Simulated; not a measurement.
# CaSe: thermal expansion from first principles

CaSe (space group Fm3̄m, No. 225), a = 5.958 Å. Computed with PBE phonons in the quasi-harmonic approximation.

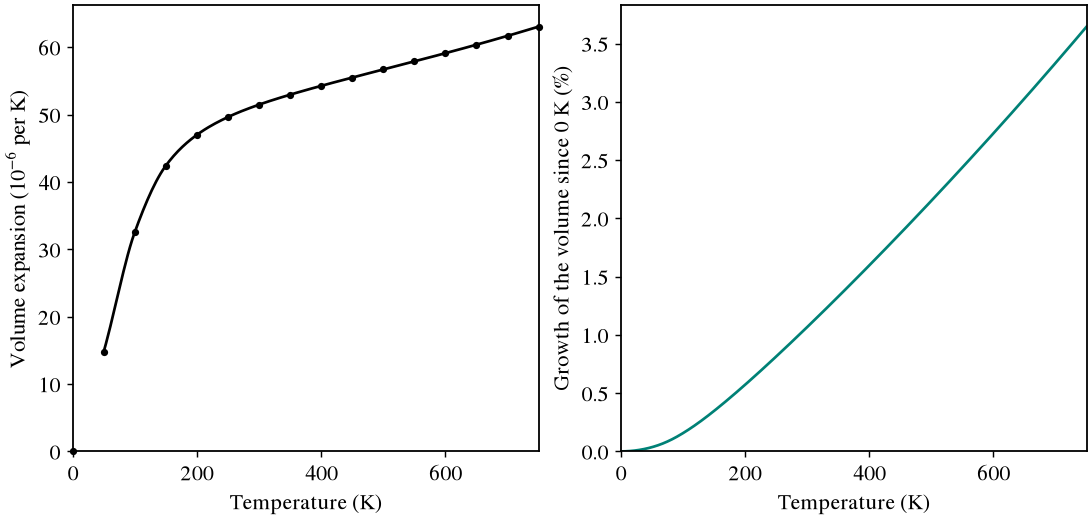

At 300 K the volume grows by 51.5 × 10⁻⁶ per kelvin, which is 17.2 × 10⁻⁶ for a length. From 0 to 750 K the volume grows by 3.64 % in all. The quasi-harmonic approximation behind this lets the phonons depend on the volume and on nothing else, which fails near melting.

Wall times in the study that this comes from, which may hold more runs than are used here (unnamed code, PBE, CaSe, 2 atoms, k-mesh 8×8×8), all on 4 threads of Intel Xeon Platinum 8375C at 2.90GHz (Ice Lake), shared host:

| run | cutoff | q-mesh | wall time |
| --- | --- | --- | --- |
| cell relaxation | 420 eV | – | 2.7 s |
| DFPT phonons and thermal expansion | 487.2 eV | 4×4×4 | 11 min |
